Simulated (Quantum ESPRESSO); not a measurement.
# Infrared and Raman lines of SrC₂

SrC₂, tetragonal, space group I4/mmm (No. 139), a = 3.987 Å and c = 6.677 Å. The modes were computed with LDA in Quantum ESPRESSO (a plane-wave cutoff of 1007 eV and 8 × 8 × 8 k-points), at the computed lattice constants. Each line is drawn with a width of 6 cm⁻¹, chosen for the plot; the lines are those of transverse modes, and the longitudinal ones of polar modes lie higher.

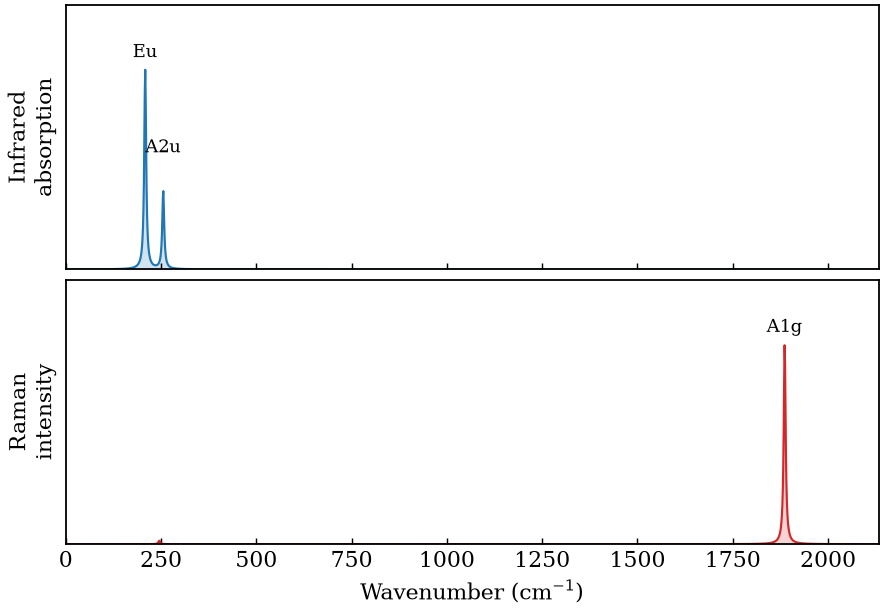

The primitive cell has three atoms, so there are 6 optical modes at the zone centre; they fall on four frequencies. In the infrared spectrum the Eu mode at 208.5 cm⁻¹ stands out. The strongest Raman line is the A1g one at 1886.2 cm⁻¹. The crystal has a centre of inversion, so no mode shows in both spectra.

| frequency (cm⁻¹) | modes | symmetry | infrared (strongest = 100) | Raman (strongest = 100) |
| --- | --- | --- | --- | --- |
| 208.5 | 2 | Eu | 100 | 0 |
| 245.4 | 2 | Eg | 0 | 1.7 |
| 255.8 | 1 | A2u | 39 | 0 |
| 1886.2 | 1 | A1g | 0 | 100 |

Wall times in the study that this comes from, which may hold more runs than are used here (LDA, SrC2, 3 atoms, k-mesh 8×8×8, cutoff 74 Ry), on shared hosts:

| program | run | hardware | wall time |
| --- | --- | --- | --- |
| Quantum ESPRESSO's pw.x | SCF | 8 MPI ranks of Arm Neoverse V1 | 13 s |
| Quantum ESPRESSO's ph.x | phonons by linear response | 8 MPI ranks of Arm Neoverse V1 | 11 min |
| Quantum ESPRESSO's dynmat.x | zone-centre modes, IR and Raman | 1 thread of Arm Neoverse V1 | 0.45 s |

Each time is that of one step. Some steps read the files of earlier runs, which need not all be listed here.

[This study's Quantum ESPRESSO runs used a patched development version (8.0dev).]
